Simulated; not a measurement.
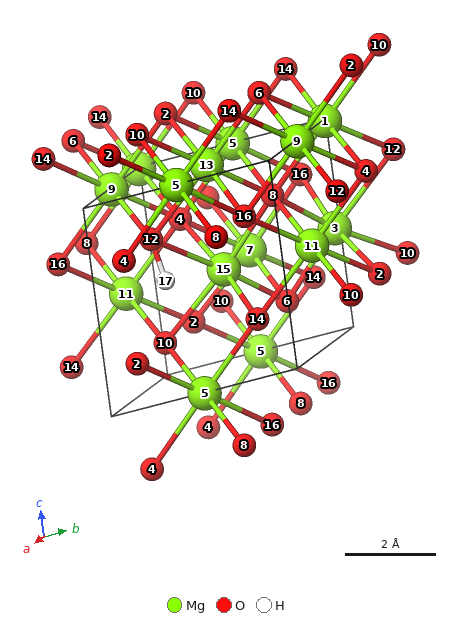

The starting structure (ball-and-stick view of the cell of the calculation, seen slightly off an axis; bonded neighbours outside the cell are drawn too; atoms are numbered from 1 in the order of the input).

# Molecular dynamics, with input and output: Mg₈HO₈ (charge +1) (part 1 of 4)

System: Mg₈HO₈ (defect cell, 17 atoms in the cell, total charge +1).
Method: DFT PBE, scalar-relativistic, plane waves, PAW, PAW set soft_1, no spin polarisation.

The structure derives from an entry of the Crystallography Open Database. It belongs to a series of runs on one base structure; here: dynamics from the start. Figures and captions count atoms from 1; the log counts them from 0 in places.

### Input
```yaml
crystal:
  lattice:
    - [0.0, 4.237, 4.237]
    - [4.237, 0.0, 4.237]
    - [4.237, 4.237, 0.0]
  atoms:
    - { symbol: Mg, position: [0.01094867, -0.00060729, -0.00927028] }
    - { symbol: O, position: [0.24842476, 0.25287452, 0.24629904] }
    - { symbol: Mg, position: [0.0198033, -0.02185754, 0.48248906] }
    - { symbol: O, position: [0.25227784, 0.25610508, 0.73955575] }
    - { symbol: Mg, position: [0.00108111, 0.50116737, -0.00304732] }
    - { symbol: O, position: [0.25629071, 0.75642575, 0.2313722] }
    - { symbol: Mg, position: [0.0200488, 0.52011116, 0.48227926] }
    - { symbol: O, position: [0.25231004, 0.75236656, 0.73957596] }
    - { symbol: Mg, position: [0.49922556, -0.00065405, -0.00922538] }
    - { symbol: O, position: [0.7527374, 0.252855, 0.24625467] }
    - { symbol: Mg, position: [0.50323944, 0.00330893, 0.49045378] }
    - { symbol: O, position: [0.75208988, 0.25208804, 0.74384363] }
    - { symbol: Mg, position: [0.49930128, 0.51103123, -0.00929061] }
    - { symbol: O, position: [0.75277012, 0.74849317, 0.24632251] }
    - { symbol: Mg, position: [0.4779756, 0.51995467, 0.48241646] }
    - { symbol: O, position: [0.75601586, 0.75234727, 0.7395628] }
    - { symbol: H, position: [0.81918501, 0.31950454, 0.54280917] }
total_charge: 1
basis:
  ecutwfc: 420.0
kpoints:
  mp_grid: { grid: [2, 2, 2] }
hamiltonian:
  xc: pbe
  pseudopotentials: { kind: paw, paw: { folder: soft_1 } }
scf:
  occupations: { method: fermi_dirac, width: 0.02 }
  lower_state_search: "off"
md:
  timestep: 0.75
  n_steps: 250
  ensemble: nvt_langevin
  temperature: 600.0
  initial_velocities: maxwell_boltzmann
  seed: 406561
  friction: 0.05
```

Hardware: 1 thread of Arm Neoverse V1, 24 GiB of memory available, shared host.

Launched with:
```bash
dft run input.yaml --threads 1 --pin off --max-ram 3072MiB --backend cpu --events-out ev --progress --plain --runs-dir out
```

### Output
```
Warning: md: disabling space-group detection — thermal motion breaks the input geometry's symmetry, so no spatial operation reduces the k-mesh or symmetrises the density; time reversal is kept, so that k and −k are solved as one point where they differ and the mesh holds both, and exact exchange and, on two spinor components, a DFT+U term hold to it where the run has them: on two components no moment then forms, and a state that bears one, which a typed moment (crystal.atoms[].spin; refused beside efield: under a hybrid functional) reaches, can lie lower, under hf by electronvolts; crystal.symmetry.detect: false (a key that needs symmetry detection or time reversal refuses this as the deck is read) with time_reversal: false beside it drops time reversal too
Engine: dft, aarch64-unknown-linux-gnu
Pseudopotentials: kind: paw
Pseudopotential: Mg, paw, valence charge 10, recommended cutoff 420 eV (normal), [file]
Pseudopotential: O, paw, valence charge 6, recommended cutoff 420 eV (normal), [file]
Pseudopotential: H, paw, valence charge 1, recommended cutoff 420 eV (normal), [file]
Functional definition: PBE
  parameter kappa = 0.804
  parameter beta = 0.06672455060314922
  exchange = pbe_x(kappa = kappa, mu = beta*pi^2/3)
  correlation = pbe_c(beta = beta)
Crystal: 17 atoms, lattice volume = 152.127 Å³
Basis set: ecut = 420 eV, 2975 PW (Γ), exchange–correlation on 90×90×90 points (8 copies of the dense FFT grid, shifted against one another)
Bands: 81, of which v1, the nominal top of the filled ones, is band 64 counted from 1 (63 counted from 0)
Symmetry: 1 space group operations
k-points: 8
Non-local potential: Mg, projectors of the file, l = 0: 3, l = 1: 2, l = 2: 1
Non-local potential: O, projectors of the file, l = 0: 2, l = 1: 2, l = 2: 1
Non-local potential: H, projectors of the file, l = 0: 2, l = 1: 1
PAW form: soft (Blöchl's): semilocal exchange-correlation on the pseudo side does not see the compensation charge
PAW one-centre angular grid: Mg, 110 points (default); XC on 64 Gauss nodes
PAW one-centre angular grid: O, 110 points (default); XC on 64 Gauss nodes
PAW one-centre angular grid: H, 110 points (default); XC on 64 Gauss nodes
Initial density: superposition of atomic densities (chi_scale 0.1, normalization cell, long waves kept (reshape's long-wave potential 0.03 eV rms))
Initial wavefunctions: pseudopotential atomic-orbital guess
Functional: x = pbe(κ = 0.804, μ = 0.2195149727645171), c = pbe(β = 0.06672455060314922)
SCF iter   1: F=—  HF=-19978.513481 eV  |F-HF|=—  |Δ(HF+E_count)|=         —  Δρ=9.24e-2  dr2=8.14e0  ethr=3.10e-3  ⟨swp⟩=6.0  Hψ=2781  notcnv=0
preconditioner: auto → Resta (q_TF=auto, 2.651 Å⁻¹)  ε∞=3.3  [insulator: Δε(μ)=4.012 eV  Ē_g=15.786 eV  σ=0.020 eV  W_gap=1.00  n_scr=58 (ndim 8)  ℏωp=24.1 eV  f_vac=0.000  D(μ)=0.00/eV (n_scr^D=0)  ε∞_Penn≈3.3]
SCF iter   2: F=—  HF=-19977.294482 eV  |F-HF|=—  |Δ(HF+E_count)|=    1.22e0  Δρ=4.66e-2  dr2=2.57e0  ethr=3.10e-3  ⟨swp⟩=2.0  Hψ=1257  notcnv=0  defer=79
SCF iter   3: F=—  HF=-19977.270757 eV  |F-HF|=—  |Δ(HF+E_count)|=   2.37e-2  Δρ=8.16e-3  dr2=1.45e-1  ethr=2.01e-3  ⟨swp⟩=3.5  Hψ=1191  notcnv=0  defer=79
SCF iter   4: F=—  HF=-19977.264755 eV  |F-HF|=—  |Δ(HF+E_count)|=   6.00e-3  Δρ=1.84e-3  dr2=8.04e-3  ethr=1.13e-4  ⟨swp⟩=3.0  Hψ=1056  notcnv=0  defer=79
SCF iter   5: F=—  HF=-19977.263684 eV  |F-HF|=—  |Δ(HF+E_count)|=   1.07e-3  Δρ=3.52e-4  dr2=2.16e-4  ethr=6.28e-6  ⟨swp⟩=3.0  Hψ=961  notcnv=0  defer=79
SCF iter   6: F=—  HF=-19977.263712 eV  |F-HF|=—  |Δ(HF+E_count)|=   2.86e-5  Δρ=1.36e-4  dr2=1.31e-5  ethr=1.69e-7  ⟨swp⟩=2.0  Hψ=1027  notcnv=0  defer=79
SCF iter   7: F=—  HF=-19977.263789 eV  |F-HF|=—  |Δ(HF+E_count)|=   7.65e-5  Δρ=2.93e-5  dr2=8.43e-7  ethr=1.02e-8  ⟨swp⟩=2.0  Hψ=1061  notcnv=0  defer=79
SCF iter   8: F=—  HF=-19977.263790 eV  |F-HF|=—  |Δ(HF+E_count)|=   8.71e-7  Δρ=5.98e-6  dr2=3.35e-8  ethr=6.58e-10  ⟨swp⟩=2.0  Hψ=1033  notcnv=0  defer=79
SCF iter   9: F=-19977.263790 eV  HF=-19977.263790 eV  |F-HF|=8.99e-10  |Δ(HF+E_count)|=   1.42e-8  Δρ=1.33e-6  dr2=2.07e-9  ethr=1.33e-11  ⟨swp⟩=4.4  Hψ=2011  notcnv=0
SCF 1 converged in 9 iterations: F = -19977.263790 eV  dr2 = 2.07e-9
  greatest PAW one-centre occupation: 1.000 electrons in one spin orbital (limit 2), on the Mg atom at site 6 (counted from 0), in its partial waves of l = 0
md step     0: t =     0.00 fs  T =   564.7 K  F+E_penalty+E_count = -19977.26378975 eV  E_kin = 1.240896 eV  (9 SCF iters)
Initial density: handed on by an earlier stage of this run
Initial wavefunctions: those handed on with the density
iter 1 solved again at ethr=2.36e-6 eV; its pass at ethr=3.10e-3 eV (dr2=3.03e-3 eV) is discarded
SCF iter   1: F=—  HF=-19977.257928 eV  |F-HF|=—  |Δ(HF+E_count)|=         —  Δρ=1.96e-3  dr2=3.69e-3  ethr=2.36e-6  ⟨swp⟩=3.1  Hψ=3167  notcnv=0
preconditioner: auto → Resta (q_TF=auto, 2.651 Å⁻¹)  ε∞=3.3  [insulator: Δε(μ)=4.090 eV  Ē_g=15.919 eV  σ=0.020 eV  W_gap=1.00  n_scr=58 (ndim 8)  ℏωp=24.1 eV  f_vac=0.000  D(μ)=0.00/eV (n_scr^D=0)  ε∞_Penn≈3.3]
SCF iter   2: F=—  HF=-19977.257311 eV  |F-HF|=—  |Δ(HF+E_count)|=   6.17e-4  Δρ=1.01e-3  dr2=1.02e-3  ethr=2.36e-6  ⟨swp⟩=2.5  Hψ=990  notcnv=0
SCF iter   3: F=—  HF=-19977.257123 eV  |F-HF|=—  |Δ(HF+E_count)|=   1.88e-4  Δρ=9.35e-5  dr2=1.50e-5  ethr=7.97e-7  ⟨swp⟩=2.0  Hψ=1094  notcnv=0
SCF iter   4: F=—  HF=-19977.257208 eV  |F-HF|=—  |Δ(HF+E_count)|=   8.47e-5  Δρ=2.45e-5  dr2=1.12e-6  ethr=1.17e-8  ⟨swp⟩=2.0  Hψ=1035  notcnv=0
SCF iter   5: F=—  HF=-19977.257208 eV  |F-HF|=—  |Δ(HF+E_count)|=   1.25e-7  Δρ=4.91e-6  dr2=7.41e-8  ethr=8.76e-10  ⟨swp⟩=2.0  Hψ=899  notcnv=0
SCF iter   6: F=-19977.257208 eV  HF=-19977.257208 eV  |F-HF|=2.36e-9  |Δ(HF+E_count)|=   1.30e-8  Δρ=1.65e-6  dr2=4.10e-9  ethr=1.33e-11  ⟨swp⟩=5.0  Hψ=2248  notcnv=0
SCF 2 converged in 6 iterations: F = -19977.257208 eV  dr2 = 4.10e-9
  greatest PAW one-centre occupation: 1.000 electrons in one spin orbital (limit 2), on the Mg atom at site 2 (counted from 0), in its partial waves of l = 0
md step     1: t =     0.75 fs  T =   612.2 K  F+E_penalty+E_count = -19977.25720784 eV  E_kin = 1.345205 eV  (6 SCF iters)
[... from here on the SCF iterations and repeated set-up lines of each step are left out, up to the last step ...]
md step     2: t =     1.50 fs  T =   553.6 K  F+E_penalty+E_count = -19977.23846606 eV  E_kin = 1.216546 eV  (6 SCF iters)
md step     3: t =     2.25 fs  T =   613.4 K  F+E_penalty+E_count = -19977.21029309 eV  E_kin = 1.347840 eV  (6 SCF iters)
md step     4: t =     3.00 fs  T =   596.3 K  F+E_penalty+E_count = -19977.17742233 eV  E_kin = 1.310266 eV  (6 SCF iters)
md step     5: t =     3.75 fs  T =   534.7 K  F+E_penalty+E_count = -19977.14064192 eV  E_kin = 1.174893 eV  (4 SCF iters)
md step     6: t =     4.50 fs  T =   581.0 K  F+E_penalty+E_count = -19977.10015469 eV  E_kin = 1.276696 eV  (5 SCF iters)
md step     7: t =     5.25 fs  T =   535.1 K  F+E_penalty+E_count = -19977.05582997 eV  E_kin = 1.175841 eV  (5 SCF iters)
md step     8: t =     6.00 fs  T =   459.4 K  F+E_penalty+E_count = -19977.00343802 eV  E_kin = 1.009437 eV  (5 SCF iters)
md step     9: t =     6.75 fs  T =   465.5 K  F+E_penalty+E_count = -19976.94105911 eV  E_kin = 1.022895 eV  (5 SCF iters)
md step    10: t =     7.50 fs  T =   479.6 K  F+E_penalty+E_count = -19976.88118017 eV  E_kin = 1.053882 eV  (6 SCF iters)
md step    11: t =     8.25 fs  T =   469.2 K  F+E_penalty+E_count = -19976.83195488 eV  E_kin = 1.031119 eV  (5 SCF iters)
md step    12: t =     9.00 fs  T =   434.8 K  F+E_penalty+E_count = -19976.79401888 eV  E_kin = 0.955396 eV  (5 SCF iters)
md step    13: t =     9.75 fs  T =   407.6 K  F+E_penalty+E_count = -19976.75234033 eV  E_kin = 0.895725 eV  (5 SCF iters)
md step    14: t =    10.50 fs  T =   371.3 K  F+E_penalty+E_count = -19976.69597072 eV  E_kin = 0.815998 eV  (5 SCF iters)
md step    15: t =    11.25 fs  T =   416.1 K  F+E_penalty+E_count = -19976.63967993 eV  E_kin = 0.914452 eV  (4 SCF iters)
md step    16: t =    12.00 fs  T =   399.2 K  F+E_penalty+E_count = -19976.58445532 eV  E_kin = 0.877152 eV  (5 SCF iters)
md step    17: t =    12.75 fs  T =   353.5 K  F+E_penalty+E_count = -19976.54164747 eV  E_kin = 0.776697 eV  (5 SCF iters)
md step    18: t =    13.50 fs  T =   365.3 K  F+E_penalty+E_count = -19976.51047417 eV  E_kin = 0.802662 eV  (5 SCF iters)
md step    19: t =    14.25 fs  T =   404.8 K  F+E_penalty+E_count = -19976.48438469 eV  E_kin = 0.889512 eV  (5 SCF iters)
md step    20: t =    15.00 fs  T =   477.7 K  F+E_penalty+E_count = -19976.46666279 eV  E_kin = 1.049665 eV  (6 SCF iters)
md step    21: t =    15.75 fs  T =   457.8 K  F+E_penalty+E_count = -19976.45401503 eV  E_kin = 1.006075 eV  (5 SCF iters)
md step    22: t =    16.50 fs  T =   521.3 K  F+E_penalty+E_count = -19976.43826194 eV  E_kin = 1.145500 eV  (5 SCF iters)
md step    23: t =    17.25 fs  T =   478.4 K  F+E_penalty+E_count = -19976.42459683 eV  E_kin = 1.051296 eV  (5 SCF iters)
md step    24: t =    18.00 fs  T =   554.1 K  F+E_penalty+E_count = -19976.41530533 eV  E_kin = 1.217632 eV  (5 SCF iters)
md step    25: t =    18.75 fs  T =   505.3 K  F+E_penalty+E_count = -19976.40483438 eV  E_kin = 1.110269 eV  (5 SCF iters)
md step    26: t =    19.50 fs  T =   536.0 K  F+E_penalty+E_count = -19976.39131529 eV  E_kin = 1.177807 eV  (5 SCF iters)
md step    27: t =    20.25 fs  T =   604.7 K  F+E_penalty+E_count = -19976.37757869 eV  E_kin = 1.328702 eV  (4 SCF iters)
md step    28: t =    21.00 fs  T =   594.3 K  F+E_penalty+E_count = -19976.37121873 eV  E_kin = 1.305880 eV  (5 SCF iters)
md step    29: t =    21.75 fs  T =   682.5 K  F+E_penalty+E_count = -19976.36597871 eV  E_kin = 1.499643 eV  (5 SCF iters)
md step    30: t =    22.50 fs  T =   636.7 K  F+E_penalty+E_count = -19976.35583811 eV  E_kin = 1.399125 eV  (6 SCF iters)
md step    31: t =    23.25 fs  T =   676.4 K  F+E_penalty+E_count = -19976.34062857 eV  E_kin = 1.486391 eV  (5 SCF iters)
md step    32: t =    24.00 fs  T =   628.9 K  F+E_penalty+E_count = -19976.31777133 eV  E_kin = 1.381853 eV  (5 SCF iters)
md step    33: t =    24.75 fs  T =   704.7 K  F+E_penalty+E_count = -19976.28911912 eV  E_kin = 1.548534 eV  (5 SCF iters)
md step    34: t =    25.50 fs  T =   640.6 K  F+E_penalty+E_count = -19976.25958312 eV  E_kin = 1.407617 eV  (5 SCF iters)
md step    35: t =    26.25 fs  T =   551.3 K  F+E_penalty+E_count = -19976.23026707 eV  E_kin = 1.211399 eV  (4 SCF iters)
md step    36: t =    27.00 fs  T =   557.6 K  F+E_penalty+E_count = -19976.19851819 eV  E_kin = 1.225223 eV  (5 SCF iters)
md step    37: t =    27.75 fs  T =   515.9 K  F+E_penalty+E_count = -19976.15899316 eV  E_kin = 1.133755 eV  (5 SCF iters)
md step    38: t =    28.50 fs  T =   490.4 K  F+E_penalty+E_count = -19976.11338092 eV  E_kin = 1.077723 eV  (5 SCF iters)
md step    39: t =    29.25 fs  T =   511.0 K  F+E_penalty+E_count = -19976.06721227 eV  E_kin = 1.122850 eV  (5 SCF iters)
md step    40: t =    30.00 fs  T =   469.7 K  F+E_penalty+E_count = -19976.03033269 eV  E_kin = 1.032031 eV  (6 SCF iters)
md step    41: t =    30.75 fs  T =   503.0 K  F+E_penalty+E_count = -19976.00678937 eV  E_kin = 1.105286 eV  (5 SCF iters)
md step    42: t =    31.50 fs  T =   557.2 K  F+E_penalty+E_count = -19975.98599567 eV  E_kin = 1.224464 eV  (5 SCF iters)
md step    43: t =    32.25 fs  T =   552.7 K  F+E_penalty+E_count = -19975.96831243 eV  E_kin = 1.214598 eV  (5 SCF iters)
md step    44: t =    33.00 fs  T =   499.4 K  F+E_penalty+E_count = -19975.95443037 eV  E_kin = 1.097485 eV  (5 SCF iters)
md step    45: t =    33.75 fs  T =   505.2 K  F+E_penalty+E_count = -19975.94084203 eV  E_kin = 1.110118 eV  (4 SCF iters)
md step    46: t =    34.50 fs  T =   433.9 K  F+E_penalty+E_count = -19975.92473417 eV  E_kin = 0.953560 eV  (4 SCF iters)
md step    47: t =    35.25 fs  T =   417.8 K  F+E_penalty+E_count = -19975.90795532 eV  E_kin = 0.918068 eV  (5 SCF iters)
md step    48: t =    36.00 fs  T =   446.4 K  F+E_penalty+E_count = -19975.88756680 eV  E_kin = 0.980850 eV  (5 SCF iters)
md step    49: t =    36.75 fs  T =   430.3 K  F+E_penalty+E_count = -19975.85932853 eV  E_kin = 0.945452 eV  (4 SCF iters)
md step    50: t =    37.50 fs  T =   472.0 K  F+E_penalty+E_count = -19975.82627723 eV  E_kin = 1.037257 eV  (6 SCF iters)
md step    51: t =    38.25 fs  T =   481.1 K  F+E_penalty+E_count = -19975.79407520 eV  E_kin = 1.057177 eV  (5 SCF iters)
md step    52: t =    39.00 fs  T =   444.6 K  F+E_penalty+E_count = -19975.77176902 eV  E_kin = 0.976873 eV  (5 SCF iters)
md step    53: t =    39.75 fs  T =   486.5 K  F+E_penalty+E_count = -19975.75542089 eV  E_kin = 1.069068 eV  (4 SCF iters)
md step    54: t =    40.50 fs  T =   502.8 K  F+E_penalty+E_count = -19975.73845343 eV  E_kin = 1.104827 eV  (5 SCF iters)
md step    55: t =    41.25 fs  T =   510.4 K  F+E_penalty+E_count = -19975.72840738 eV  E_kin = 1.121648 eV  (5 SCF iters)
md step    56: t =    42.00 fs  T =   576.4 K  F+E_penalty+E_count = -19975.72866093 eV  E_kin = 1.266687 eV  (5 SCF iters)
md step    57: t =    42.75 fs  T =   512.3 K  F+E_penalty+E_count = -19975.72735935 eV  E_kin = 1.125831 eV  (4 SCF iters)
md step    58: t =    43.50 fs  T =   540.2 K  F+E_penalty+E_count = -19975.72702336 eV  E_kin = 1.187098 eV  (5 SCF iters)
md step    59: t =    44.25 fs  T =   553.5 K  F+E_penalty+E_count = -19975.72647870 eV  E_kin = 1.216237 eV  (4 SCF iters)
md step    60: t =    45.00 fs  T =   594.4 K  F+E_penalty+E_count = -19975.72127358 eV  E_kin = 1.306093 eV  (6 SCF iters)
md step    61: t =    45.75 fs  T =   616.4 K  F+E_penalty+E_count = -19975.71680762 eV  E_kin = 1.354537 eV  (5 SCF iters)
md step    62: t =    46.50 fs  T =   631.4 K  F+E_penalty+E_count = -19975.71416614 eV  E_kin = 1.387413 eV  (5 SCF iters)
md step    63: t =    47.25 fs  T =   615.2 K  F+E_penalty+E_count = -19975.71416408 eV  E_kin = 1.351787 eV  (5 SCF iters)
md step    64: t =    48.00 fs  T =   592.4 K  F+E_penalty+E_count = -19975.71475723 eV  E_kin = 1.301719 eV  (5 SCF iters)
```

Time and hardware: the PBE dynamics run behind this (17 atoms in its input) needed 17 min of wall time on one thread of Arm Neoverse V1. The machine was shared, so the time is rough. The program was a development build.
